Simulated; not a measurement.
# NaF: infrared lines

Villiaumite (NaF, space group Fm3̄m, No. 225), with a = 4.627 Å. The modes were computed with PBEsol by linear response (a plane-wave cutoff of 1197 eV and 8 × 8 × 8 k-points), at the computed lattice constants. Each line is drawn with a width of 12 cm⁻¹, chosen for the plot; the lines are those of transverse modes, and the longitudinal ones of polar modes lie higher.

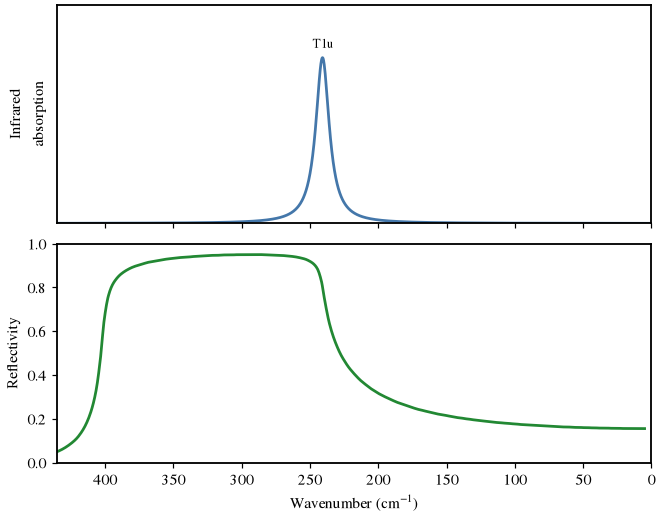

With two atoms in the primitive cell there are 3 optical modes. The two transverse ones lie at 240.8 cm⁻¹; the longitudinal one is lifted by its electric field. The vibrations raise the dielectric constant from 1.90 (electrons alone) to 5.28. By the Lyddane–Sachs–Teller relation the longitudinal partner of the single infrared mode then lies at 402 cm⁻¹. More than 80 % of the light is reflected from about 240 to 395 cm⁻¹: the reststrahlen band. The reflectivity treats each mode as an oscillator whose damping is assumed to be 2 % of its frequency.

The run (DFPT phonons, PBEsol, NaF, 2 atoms, k-mesh 8×8×8, cutoff 1197.3 eV) took 6.1 s on 4 threads of Arm Neoverse V2, shared host.
